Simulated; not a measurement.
**Single-point calculation of Sr3Ti2O7**

The run: single-point calculation of Sr3Ti2O7 (I4/mmm, 12 atoms in the cell). Method and program: DFT PBE, scalar-relativistic, plane waves, PAW; levels and slopes on a dense k mesh at the converged density, no spin polarisation.

The structure derives from an entry of the Crystallography Open Database. Figures and captions count atoms from 1; the log counts them from 0 in places.

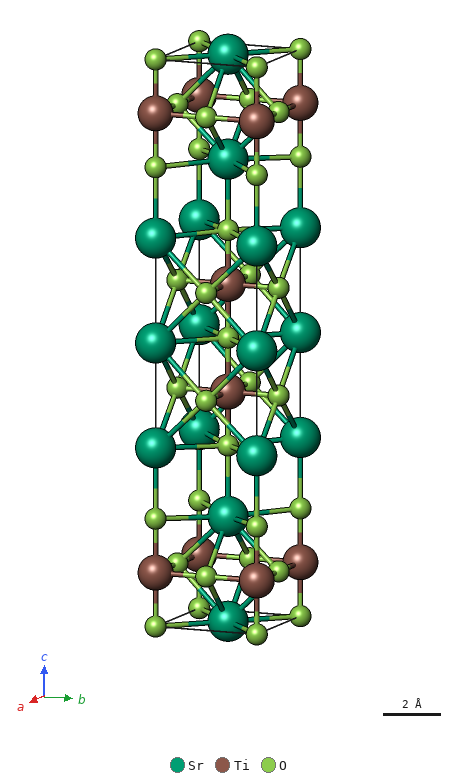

*The structure as given in the input (ball-and-stick view of the cell 2 times as large as that of the calculation, set on its symmetry axes, seen slightly off an axis).*

## Key numbers

| quantity | value |
| --- | --- |
| outcome | converged |
| space group (tolerance 0.01 Å) | I4/mmm (139) |
| electrons treated | 96 |
| free energy | −19623.7043 eV |
| Fermi energy | 10.405 eV |
| gap on the k-point mesh | 2.06 eV |
| pressure | 4.44 GPa |
| largest force (length of the vector) | 1.063 eV/Å |
| hardware | 4 threads of Arm Neoverse N1, 98 GiB of memory available, shared host |
| wall time | 4.1 min (CPU time 16 min) |
| peak memory | 2.4 GiB |

## The input
```yaml
crystal:
  lattice:
    - [-1.9495, 1.9495, 10.199995]
    - [1.9495, -1.9495, 10.199995]
    - [1.9495, 1.9495, -10.199995]
  atoms:
    - { symbol: Sr, position: [0.5, 0.5, 0.0] }
    - { symbol: Sr, position: [0.315, 0.315, 0.0] }
    - { symbol: Sr, position: [0.685, 0.685, 0.0] }
    - { symbol: Ti, position: [0.095, 0.095, 0.0] }
    - { symbol: Ti, position: [0.905, 0.905, 0.0] }
    - { symbol: O, position: [0.0, 0.0, 0.0] }
    - { symbol: O, position: [0.19, 0.19, 0.0] }
    - { symbol: O, position: [0.81, 0.81, 0.0] }
    - { symbol: O, position: [0.595, 0.095, 0.5] }
    - { symbol: O, position: [0.095, 0.595, 0.5] }
    - { symbol: O, position: [0.405, 0.905, 0.5] }
    - { symbol: O, position: [0.905, 0.405, 0.5] }
basis:
  ecutwfc: 420
kpoints:
  mp_grid: { grid: [14, 14, 14] }
hamiltonian:
  xc: pbe
  pseudopotentials: { kind: paw }
scf:
  occupations: { method: gaussian, width: 0.05 }
output:
  forces: true
  eigenvalues: true
  eigenstates:
    nscf_kmesh: { grid: [20, 20, 20] }
    top_band: c6
    de_dk: true
    localisation: true
  stress: true
checkpoint:
  write: ck
  compress: false
  write_wavefunctions: false
  write_every: 100000
```

Launch command:
```bash
dft run input.yaml --threads 4 --pin off --max-ram 9216MiB --backend cpu --events-out ev --progress --plain --runs-dir out
```

## The program's output
```
basis.fft_grid_basis auto: the FFT boxes are laid along the combinations [[1, 0, 1], [0, 1, 1], [0, 0, 1]] of the cell's own vectors, 3.899, 3.899 and 10.566 Å long. The dense box has 27×27×72 points. Along the cell's own vectors, as sized, it would have 72×72×72, 7.11 times as many. Of the 16 symmetry operations that the crystal satisfies within crystal.symmetry.tolerance (time reversal apart; of a slab, those that keep its plane) the dense box along the cell's own vectors carries 16, and the one as laid loses 12 of those. basis.fft_grid_basis: typed keeps the cell's own vectors: state it where this run's energies or levels are differenced outside the engine with another run's, or held beside a run that keeps those vectors.
Engine: dft, aarch64-unknown-linux-gnu
Pseudopotentials: kind: paw
Pseudopotential: Sr, paw, valence charge 10, recommended cutoff 420 eV (normal), Sr.paw
Pseudopotential: Ti, paw, valence charge 12, recommended cutoff 420 eV (normal), Ti.paw
Pseudopotential: O, paw, valence charge 6, recommended cutoff 420 eV (normal), O.paw
Functional definition: PBE
  parameter kappa = 0.804
  parameter beta = 0.06672455060314922
  exchange = pbe_x(kappa = kappa, mu = beta*pi^2/3)
  correlation = pbe_c(beta = beta)
Crystal: 12 atoms, lattice volume = 155.062 Å³
Basis set: ecut = 420 eV, 3055 PW (Γ), FFT grids on a1+a3, a2+a3, a3, exchange–correlation on 54×54×144 points (8 copies of the dense FFT grid, shifted against one another)
Bands: 60, of which v1, the nominal top of the filled ones, is band 48 counted from 1 (47 counted from 0)
Symmetry: 16 space group operations
Space group: I4/mmm (ITA 139), of the structure as read, at distance tolerance 5.4e-5 Å
k-points: 244 of 2744
Non-local potential: Sr, projectors of the file, l = 0: 3, l = 1: 2, l = 2: 2
Non-local potential: Ti, projectors of the file, l = 0: 3, l = 1: 2, l = 2: 3, l = 3: 1
Non-local potential: O, projectors of the file, l = 0: 2, l = 1: 2, l = 2: 1
PAW form: soft (Blöchl's): semilocal exchange-correlation on the pseudo side does not see the compensation charge
PAW one-centre angular grid: Sr, 110 points (default); XC on 64 Gauss nodes
PAW one-centre angular grid: Ti, 590 points (default); XC on 64 Gauss nodes
PAW one-centre angular grid: O, 110 points (default); XC on 64 Gauss nodes
Initial density: superposition of atomic densities (neutral atoms: chi_scale 0, normalization atom), corrected by the library's trained network
Initial wavefunctions: pseudopotential atomic-orbital guess
Functional: x = pbe(κ = 0.804, μ = 0.2195149727645171), c = pbe(β = 0.06672455060314922)
SCF iter   1: F=—  HF=-19623.702344 eV  |F-HF|=—  |Δ(HF+E_count)|=         —  Δρ=1.66e-3  dr2=2.09e-3  ethr=1.77e-3  ⟨swp⟩=8.8  Hψ=71229  notcnv=0  defer=198
preconditioner: auto → Resta (q_TF=auto, 2.519 Å⁻¹)  ε∞=5.0  [insulator: Δε(μ)=2.059 eV  Ē_g=12.783 eV  σ=0.050 eV  W_gap=1.00  n_scr=44 (ndim 8)  ℏωp=25.7 eV  f_vac=0.016  D(μ)=0.00/eV (n_scr^D=0)  ε∞_Penn≈5.0]
SCF iter   2: F=—  HF=-19623.704217 eV  |F-HF|=—  |Δ(HF+E_count)|=   1.87e-3  Δρ=9.28e-4  dr2=9.38e-4  ethr=2.17e-6  ⟨swp⟩=3.1  Hψ=31806  notcnv=0  defer=496
SCF iter   3: F=—  HF=-19623.704404 eV  |F-HF|=—  |Δ(HF+E_count)|=   1.88e-4  Δρ=4.74e-4  dr2=1.96e-4  ethr=9.77e-7  ⟨swp⟩=2.0  Hψ=18151  notcnv=0  defer=496
SCF iter   4: F=—  HF=-19623.704531 eV  |F-HF|=—  |Δ(HF+E_count)|=   1.26e-4  Δρ=2.06e-4  dr2=4.04e-5  ethr=2.04e-7  ⟨swp⟩=2.0  Hψ=22054  notcnv=0  defer=496
SCF iter   5: F=—  HF=-19623.704268 eV  |F-HF|=—  |Δ(HF+E_count)|=   2.63e-4  Δρ=5.87e-5  dr2=6.69e-6  ethr=4.20e-8  ⟨swp⟩=2.1  Hψ=22378  notcnv=0  defer=496
SCF iter   6: F=—  HF=-19623.704270 eV  |F-HF|=—  |Δ(HF+E_count)|=   2.23e-6  Δρ=3.77e-5  dr2=2.27e-6  ethr=6.97e-9  ⟨swp⟩=2.0  Hψ=17909  notcnv=0  defer=496
SCF iter   7: F=—  HF=-19623.704270 eV  |F-HF|=—  |Δ(HF+E_count)|=   4.47e-7  Δρ=9.85e-6  dr2=2.08e-7  ethr=2.36e-9  ⟨swp⟩=2.0  Hψ=20994  notcnv=0  defer=496
SCF iter   8: F=—  HF=-19623.704271 eV  |F-HF|=—  |Δ(HF+E_count)|=   2.25e-7  Δρ=4.40e-6  dr2=3.52e-8  ethr=2.17e-10  ⟨swp⟩=2.0  Hψ=20894  notcnv=0  defer=496
SCF iter   9: F=—  HF=-19623.704271 eV  |F-HF|=—  |Δ(HF+E_count)|=   2.30e-8  Δρ=3.69e-6  dr2=2.03e-8  ethr=3.66e-11  ⟨swp⟩=2.0  Hψ=21998  notcnv=0  defer=496
SCF iter  10: F=—  HF=-19623.704271 eV  |F-HF|=—  |Δ(HF+E_count)|=  6.04e-10  Δρ=6.50e-7  dr2=8.34e-10  ethr=2.12e-11  ⟨swp⟩=2.0  Hψ=21244  notcnv=0  defer=496
SCF iter  11: F=—  HF=-19623.704271 eV  |F-HF|=—  |Δ(HF+E_count)|=  6.69e-10  Δρ=1.42e-7  dr2=3.35e-11  ethr=1.00e-12  ⟨swp⟩=2.0  Hψ=21118  notcnv=0  defer=496
SCF iter  12: F=-19623.704271 eV  HF=-19623.704271 eV  |F-HF|=3.64e-12  |Δ(HF+E_count)|=  2.55e-11  Δρ=4.21e-8  dr2=2.19e-12  ethr=1.00e-12  ⟨swp⟩=14.4  Hψ=85591  notcnv=0
SCF 1 converged in 12 iterations: F = -19623.704271 eV  dr2 = 2.19e-12
  greatest PAW one-centre occupation: 0.999 electrons in one spin orbital (limit 2), on the Ti atom at site 4 (counted from 0), in its partial waves of l = 0
```

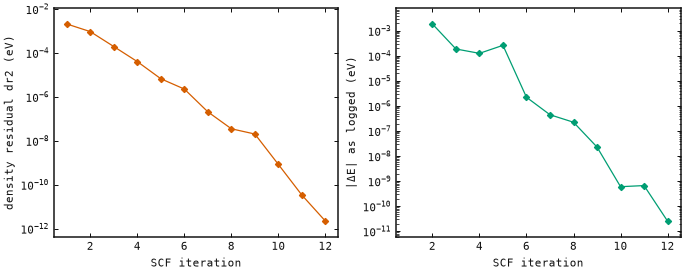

*Convergence of the self-consistent field: density residual dr2 and size of the energy change against the SCF iteration.*

The residual falls at every step.

```
NSCF: frozen V_eff on 641 k-points
SCF converged after 12 iterations
Free energy (F): -19623.704271 eV
Harris-Foulkes:  -19623.704271 eV  (|F-HF|=3.64e-12)
Internal energy: -19623.704271 eV  (E = F + TS)
E sigma→0 (E₀):  -19623.704271 eV
Fermi energy:    10.405459 eV
--- Per-component energies (eV) ---
  E_band       = -490.407232
  E_kinetic    = 2521.419022
  E_local      = -6604.137305  (includes V_loc(G=0)·N_el)
  E_nonlocal   = 946.131329
  E_hartree    = 2377.932282
  E_xc         = -1243.007271
  E_vxc        = -1404.623547  (∫ρ·V_xc dr)
  E_paw        = -11280.213320  (= ΣΔE_a)
  E_vpaw       = -705.078850  (= ΣTr[D̂ρ^β])
  E_aug_tail   = 0.017566  (compensation charges beyond the density's cutoff)
  E_ewald      = -6341.846575
  E_smearing   = -0.000000  (= −TS)
  E_closure    = 0.000000  (closes the sum)
  Σ components = -19623.704271   (vs F -19623.704271, Δ=0.00e0)
--- Forces (eV/Å), atoms counted from 1 ---
  atom   1  Sr     0.00000000    -0.00000000     0.00000000
  atom   2  Sr    -0.00000000     0.00000000     0.28267944
  atom   3  Sr    -0.00000000     0.00000000    -0.28267944
  atom   4  Ti     0.00000000    -0.00000000     0.58746248
  atom   5  Ti    -0.00000000    -0.00000000    -0.58746248
  atom   6  O      0.00000000     0.00000000     0.00000000
  atom   7  O      0.00000000     0.00000000     1.06313076
  atom   8  O     -0.00000000     0.00000000    -1.06313076
  atom   9  O     -0.00000000    -0.00000000    -0.11790247
  atom  10  O      0.00000000    -0.00000000    -0.11790247
  atom  11  O      0.00000000     0.00000000     0.11790247
  atom  12  O     -0.00000000    -0.00000000     0.11790247
  max |Σ_I F_I| component: 1.39e-17 eV/Å
--- Stress (GPa, compression-positive) ---
        3.803956      -0.000000       0.000000
       -0.000000       3.803956      -0.000000
        0.000000      -0.000000       5.705179
  P = ⅓ Tr σ = 4.4377 GPa (44.377 kbar)
--- Band table (eV; the first three rows and the last of 244) ---
  k-point 0: bands = ["-46.7575", "-46.7568", "-23.3719", "-23.3213", "-23.2422", "-23.0501", "-23.0501", "-23.0484", "-23.0484", "-23.0040", "-23.0029", "-8.2123", "-8.0180", "-7.0146", "-6.9938", "-6.9930", "-6.4655", "-6.4103", "-5.3853", "-5.3853", "-5.2658", "-5.2658", "-5.1816", "-5.1816", "-5.0857", "-4.9495", "-4.7133", "5.8226", "6.6210", "6.6210", "6.6211", "6.6211", "6.8464", "6.9426", "7.4682", "7.4682", "7.5558", "7.5748", "7.9511", "8.0277", "8.0277", "8.3988", "8.3988", "8.8536", "8.8536", "9.0925", "9.1127", "9.1127", "11.4369", "11.5290", "11.9633", "11.9633", "13.1061", "13.1061", "13.9227", "13.9390", "13.9459", "14.1062", "14.6683", "15.1472"]
  k-point 1: bands = ["-46.7574", "-46.7567", "-23.3687", "-23.3210", "-23.2415", "-23.0537", "-23.0519", "-23.0506", "-23.0492", "-23.0066", "-23.0035", "-8.1655", "-7.9903", "-7.0199", "-7.0153", "-6.9887", "-6.5230", "-6.4656", "-5.3871", "-5.3287", "-5.2581", "-5.2082", "-5.1858", "-5.1524", "-5.0754", "-4.9168", "-4.7222", "5.8154", "6.4109", "6.5177", "6.6018", "6.6263", "6.7607", "6.8923", "7.0869", "7.2048", "7.6403", "7.8904", "7.9156", "7.9870", "8.2154", "8.2546", "8.3941", "8.6045", "8.7516", "8.8897", "8.9824", "9.1141", "11.6609", "11.7398", "12.0004", "12.0357", "13.0922", "13.1186", "14.0891", "14.1650", "14.1996", "14.2933", "14.8214", "15.3158"]
  k-point 2: bands = ["-46.7570", "-46.7563", "-23.3604", "-23.3197", "-23.2372", "-23.0637", "-23.0619", "-23.0567", "-23.0488", "-23.0139", "-23.0055", "-8.0319", "-7.9163", "-7.0436", "-7.0339", "-6.9747", "-6.6380", "-6.5607", "-5.3912", "-5.2704", "-5.2540", "-5.1636", "-5.1562", "-5.0541", "-5.0530", "-4.8316", "-4.7266", "5.7943", "6.0167", "6.2678", "6.4218", "6.4942", "6.5803", "6.7373", "6.7453", "7.1162", "7.2966", "7.5943", "7.6161", "8.1634", "8.3130", "8.3195", "8.3285", "8.4508", "8.4805", "8.6274", "8.7365", "9.0899", "12.1404", "12.1625", "12.2080", "12.2551", "13.1079", "13.1761", "14.4216", "14.6321", "14.8450", "14.8643", "15.2040", "15.7937"]
  k-point 243: bands = ["-46.7575", "-46.7568", "-23.3701", "-23.3238", "-23.2418", "-23.0501", "-23.0501", "-23.0484", "-23.0484", "-23.0042", "-23.0025", "-8.1782", "-8.0751", "-7.0147", "-6.9938", "-6.8514", "-6.6606", "-6.3226", "-5.3880", "-5.3880", "-5.2584", "-5.2584", "-5.2047", "-5.1864", "-5.1864", "-4.8581", "-4.6947", "5.7302", "6.5975", "6.5975", "6.6336", "6.6336", "6.6897", "7.1052", "7.5002", "7.5002", "7.5550", "7.9769", "8.0455", "8.1715", "8.1715", "8.2268", "8.2268", "8.6019", "8.8315", "8.8315", "9.1043", "9.1043", "11.4404", "11.5252", "12.1528", "12.1528", "12.9379", "12.9379", "13.8235", "13.9554", "13.9941", "14.2549", "14.7626", "15.2110"]
--- Fermi surface from the table of eigenstates not read: on its mesh, or on one of the eight of every second point, the electrons fill whole bands (an insulator's do; a metal wants a denser output.eigenstates.nscf_kmesh) ---
```

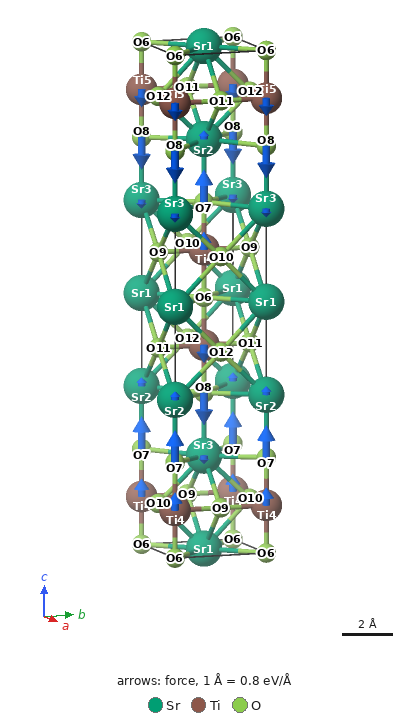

*Forces on the atoms as blue arrows (ball-and-stick view of the cell 2 times as large as that of the calculation, set on its symmetry axes, seen slightly off an axis; atoms are numbered from 1 in the order of the input).*

The largest act on O7, O8 (1.06 eV/Å); Ti4, Ti5 (0.59 eV/Å). The geometry is not a stationary point of this energy.
